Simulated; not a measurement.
# V_S in Al₂ZnS₄ by LDA and PBEsol

An S vacancy (V_S) in Al₂ZnS₄ (Fd3̄m), in a supercell of 56 atoms, run with LDA and with PBEsol, both on PBEsol geometries, the first with 1 × 1 × 1 k-points, the second with 2 × 2 × 2 k-points. Chemical potentials are those of the pure elements in each functional. For S this is the S-rich limit, where the defect costs the most; other conditions shift all charge states alike. Each panel has its own valence edge at zero. The table lists the levels that lie inside the gap in both.

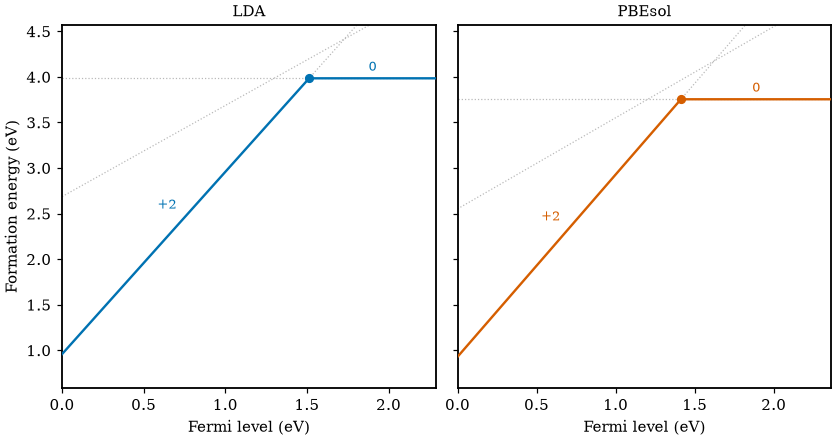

| level above the valence edge (eV) | LDA | PBEsol |
| --- | --- | --- |
| ε(+2/0) | 1.51 | 1.41 |
| gap | 2.29 | 2.36 |

The gap opens from 2.29 eV in LDA to 2.36 eV in PBEsol. Through the gap the lowest state goes +2 → 0 in both. ε(+2/0) moves down by 0.10 eV, counted from each one's valence edge. Under these conditions the neutral defect costs 3.98 eV in LDA and 3.75 eV in PBEsol. The k-points differ too, so differences of a tenth of an eV needn't come from the functional. Charge states from +2 to −1 were run. Charges whose carriers would sit in a band of the host aren't drawn. Dotted lines continue the other charge states. The host's structure is taken as given; whether Al₂ZnS₄ has it at room conditions isn't tested.

Values given without a source come from calculations.

Measured cost of this study's runs, whether or not they are used above, all on 4 threads of Arm Neoverse V1, shared host:

| run | level | formula | atoms | charge | k-mesh | cutoff | runs | wall time |
| --- | --- | --- | --- | --- | --- | --- | --- | --- |
| relaxation of atoms | PBEsol, spin-polarised | Al16Zn8S31 | 55 | -1 to +1 | 1×1×1 | 420 eV | 2 | 2.2 to 3.3 min each |
| relaxation of atoms | PBEsol | Al16Zn8S31 | 55 | 0 to +2 | 1×1×1 | 420 eV | 2 | 65 to 86 s each |
| relaxation of atoms | PBEsol | Al2ZnS4 | 56 | 0 | 1×1×1 | 420 eV | 1 | 17 s |
| SCF and bands | PBEsol | Al2ZnS4 | 14 | 0 | 5×5×5 | 420 eV | 2 | 28 to 29 s each |
| SCF and fields at the nuclei, from a saved state | PBEsol, spin-polarised | Al16Zn8S31 | 55 | -1 to +1 | 2×2×2 | 420 eV | 2 | 2.6 to 3.2 min each |
| SCF, from a saved state | PBEsol | Al16Zn8S31 | 55 | 0 to +2 | 2×2×2 | 420 eV | 5 | 65 to 80 s each |
| SCF | PBEsol | Al2ZnS4 | 56 | 0 | 2×2×2 | 420 eV | 1 | 30 s |
| place-levels (post-processing) | PBEsol | Al16Zn8S31 | 55 | 0 | – | – | 1 | 0.55 s |
| SCF | LDA, spin-polarised | Al16Zn8S31 | 55 | -1 to +1 | 1×1×1 | 420 eV | 2 | 41 to 43 s each |
| SCF | LDA | Al16Zn8S31 | 55 | 0 to +2 | 1×1×1 | 420 eV | 2 | 16 to 18 s each |
| SCF | LDA | Al2ZnS4 | 56 | 0 | 1×1×1 | 420 eV | 1 | 16 s |
| SCF and bands | LDA | Al2ZnS4 | 14 | 0 | 5×5×5 | 420 eV | 1 | 30 s |
| place-levels (post-processing) | LDA | Al16Zn8S31 | 55 | 0 | – | – | 1 | 0.3 s |

Each time is that of one step. Some steps read the files of earlier runs, which need not all be listed here.
